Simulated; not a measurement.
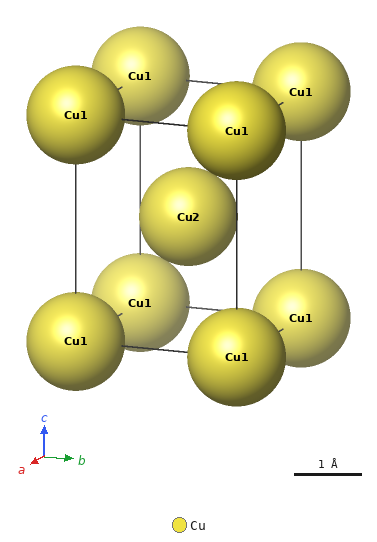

*The structure (spheres-only view of the cell of the calculation, seen slightly off an axis; atoms are numbered from 1 in the order of the input).*

## Run report: Cu, single-point calculation

- system: Cu (I4/mmm, 2 atoms in the cell)
- method: DFT, PBE, dispersion d4, plane waves, PAW, no spin polarisation

The structure derives from a Materials Project entry. Figures and captions count atoms from 1; the log counts them from 0 in places.

### Input
```yaml
crystal:
  lattice:
    - [1.8511994332, 1.8511994332, 0.0]
    - [-1.8511994332, 1.8511994332, 0.0]
    - [0.0, 0.0, 3.5265599317]
  atoms:
    - { symbol: Cu, position: [0.0, 0.0, 0.0] }
    - { symbol: Cu, position: [0.5, 0.5, 0.5] }
basis:
  ecutwfc: 420
kpoints:
  mp_grid: { grid: [20, 20, 14] }
hamiltonian:
  xc: pbe
  dispersion: d4
scf:
  occupations: { method: gaussian, width: 0.1 }
output:
  forces: true
  eigenvalues: true
  stress: true
```

Run on 1 thread of Arm Neoverse V1, 24 GiB of memory available, shared host.

Command:
```bash
dft run input.yaml --threads 1 --pin off --max-ram 2560MiB --backend cpu --events-out ev --progress --plain --runs-dir out
```

### Log
```
Engine: dft, aarch64-unknown-linux-gnu
Pseudopotentials: kind: paw
Pseudopotential: Cu, paw, valence charge 19, recommended cutoff 420 eV (normal), Cu.paw
Functional definition: PBE
  parameter kappa = 0.804
  parameter beta = 0.06672455060314922
  exchange = pbe_x(kappa = kappa, mu = beta*pi^2/3)
  correlation = pbe_c(beta = beta)
Crystal: 2 atoms, lattice volume = 24.171 Å³
Basis set: ecut = 420 eV, 487 PW (Γ), exchange–correlation on 36×36×48 points (8 copies of the dense FFT grid, shifted against one another)
Bands: 23, of which v1, the nominal top of the filled ones, is band 19 counted from 1 (18 counted from 0)
Symmetry: 32 space group operations
Space group: I4/mmm (ITA 139), of the structure as read, at distance tolerance 2.9e-5 Å
k-points: 528 of 5600
Non-local potential: Cu, projectors of the file, l = 0: 3, l = 1: 2, l = 2: 3, l = 3: 1
PAW form: soft (Blöchl's): semilocal exchange-correlation on the pseudo side does not see the compensation charge
PAW one-centre angular grid: Cu, 590 points (default); XC on 64 Gauss nodes
Initial density: superposition of atomic densities (neutral atoms: chi_scale 0, normalization atom), corrected by the library's trained network
Initial wavefunctions: pseudopotential atomic-orbital guess
Functional: x = pbe(κ = 0.804, μ = 0.2195149727645171), c = pbe(β = 0.06672455060314922)
SCF iter   1: F=—  HF=-13251.441396 eV  |F-HF|=—  |Δ(HF+E_count)|=         —  Δρ=7.07e-4  dr2=2.79e-5  ethr=1.77e-3  ⟨swp⟩=4.9  Hψ=44266  notcnv=0
preconditioner: auto → none  [metal: Δε(μ)=0.002 eV  Ē_g=10.533 eV  σ=0.100 eV  W_gap=0.01  n_scr=6 (ndim 8)  ℏωp=35.4 eV  f_vac=0.000  D(μ)=0.65/eV (n_scr^D=2)  sad-step TF]
SCF iter   2: F=—  HF=-13251.441669 eV  |F-HF|=—  |Δ(HF+E_count)|=   2.73e-4  Δρ=5.01e-4  dr2=2.44e-5  ethr=7.33e-8  ⟨swp⟩=3.0  Hψ=33231  notcnv=0
SCF iter   3: F=—  HF=-13251.441697 eV  |F-HF|=—  |Δ(HF+E_count)|=   2.72e-5  Δρ=1.82e-4  dr2=2.13e-6  ethr=6.41e-8  ⟨swp⟩=2.0  Hψ=17669  notcnv=0
iter 4 did not close the SCF: its close was put off for the readings that it lacked (scf_convergence_deferred on its scf_iter line)
SCF iter   4: F=-13251.441701 eV  HF=-13251.441701 eV  |F-HF|=1.48e-7  |Δ(HF+E_count)|=   4.04e-6  Δρ=3.14e-5  dr2=7.42e-8  ethr=5.59e-9  ⟨swp⟩=2.0  Hψ=17888  notcnv=0
iter 5 did not close the SCF: its close was put off for the readings that it lacked (scf_convergence_deferred on its scf_iter line)
SCF iter   5: F=-13251.441701 eV  HF=-13251.441701 eV  |F-HF|=1.24e-9  |Δ(HF+E_count)|=   1.59e-7  Δρ=3.23e-6  dr2=4.17e-10  ethr=1.95e-10  ⟨swp⟩=2.0  Hψ=17052  notcnv=0
SCF iter   6: F=-13251.441701 eV  HF=-13251.441701 eV  |F-HF|=1.82e-12  |Δ(HF+E_count)|=   1.41e-9  Δρ=2.84e-7  dr2=1.03e-11  ethr=1.10e-12  ⟨swp⟩=2.3  Hψ=37715  notcnv=0
SCF 1 converged in 6 iterations: F = -13251.441701 eV  dr2 = 1.03e-11
  greatest PAW one-centre occupation: 1.000 electrons in one spin orbital (limit 2), on the Cu atom at site 1 (counted from 0), in its partial waves of l = 0
SCF converged after 6 iterations
Free energy (F): -13251.441701 eV
Harris-Foulkes:  -13251.441701 eV  (|F-HF|=1.82e-12)
Internal energy: -13251.438462 eV  (E = F + TS)
E sigma→0 (E₀):  -13251.440081 eV
Entropy (-TS):   -0.003239 eV (-1.619 meV/atom)
Fermi energy:    16.297645 eV
--- Per-component energies (eV) ---
  E_band       = -734.967186
  E_kinetic    = 599.328181
  E_local      = -8185.650052  (includes V_loc(G=0)·N_el)
  E_nonlocal   = 780.084627
  E_hartree    = 3603.262788
  E_xc         = -178.774077
  E_vxc        = -230.679426  (∫ρ·V_xc dr)
  E_paw        = -3326.230553  (= ΣΔE_a)
  E_vpaw       = -904.576883  (= ΣTr[D̂ρ^β])
  E_aug_tail   = 0.000491  (compensation charges beyond the density's cutoff)
  E_ewald      = -6542.362268
  E_disp       = -1.097600  (pairwise vdW)
  E_smearing   = -0.003239  (= −TS)
  E_closure    = -0.000000  (closes the sum)
  Σ components = -13251.441701   (vs F -13251.441701, Δ=0.00e0)
--- Forces (eV/Å), atoms counted from 1 ---
  atom   1  Cu     0.00000000     0.00000000     0.00000000
  atom   2  Cu    -0.00000000     0.00000000     0.00000000
  max |Σ_I F_I| component: 5.76e-29 eV/Å
--- Stress (GPa, compression-positive) ---
       -8.919802       0.000000       0.000000
        0.000000      -8.919802       0.000000
        0.000000       0.000000      -6.726161
  P = ⅓ Tr σ = -8.1886 GPa (-81.886 kbar)
--- Band table (eV; the first three rows and the last of 528) ---
  k-point 0: bands = ["-96.2431", "-96.2248", "-53.6554", "-53.6046", "-53.6046", "-53.5606", "-53.5606", "-53.5595", "7.0429", "11.5714", "11.9653", "13.2756", "13.2756", "13.4955", "14.0312", "14.2514", "14.6838", "14.8530", "14.8530", "18.4532", "24.0854", "28.3786", "28.3786"]
  k-point 1: bands = ["-96.2428", "-96.2251", "-53.6543", "-53.6041", "-53.6041", "-53.5611", "-53.5611", "-53.5607", "7.1082", "11.5738", "11.9834", "13.2899", "13.2899", "13.4754", "14.0392", "14.2358", "14.6754", "14.8251", "14.8251", "18.0219", "24.6400", "28.4753", "28.4753"]
  k-point 2: bands = ["-96.2421", "-96.2258", "-53.6508", "-53.6024", "-53.6024", "-53.5644", "-53.5627", "-53.5627", "7.3030", "11.5728", "12.0373", "13.3324", "13.3324", "13.4160", "14.0628", "14.1902", "14.6507", "14.7446", "14.7446", "17.0598", "25.9784", "28.7621", "28.7621"]
  k-point 527: bands = ["-96.2275", "-96.2275", "-53.6212", "-53.6212", "-53.6212", "-53.6212", "-53.6009", "-53.6009", "12.3114", "12.3114", "12.8108", "12.8108", "12.8108", "12.8108", "14.1290", "14.1290", "14.7663", "14.7663", "22.3522", "22.3522", "22.3522", "22.3522", "24.1945"]
```

### Key numbers

```tsv
quantity	value
outcome	converged
space group (tolerance 0.01 Å)	I4/mmm (139)
electrons treated	38
free energy	−13251.4417 eV
Fermi energy	16.298 eV
gap on the k-point mesh	none (metallic)
pressure	−8.19 GPa
largest force (length of the vector)	under 0.001 eV/Å
wall time	14 s
peak memory	0.48 GiB
```

### Notes

Settings chosen away from the usual ones: hamiltonian.dispersion set to d4. The cell is under a tension of 8.2 GPa at this level, so it is not at its equilibrium volume.
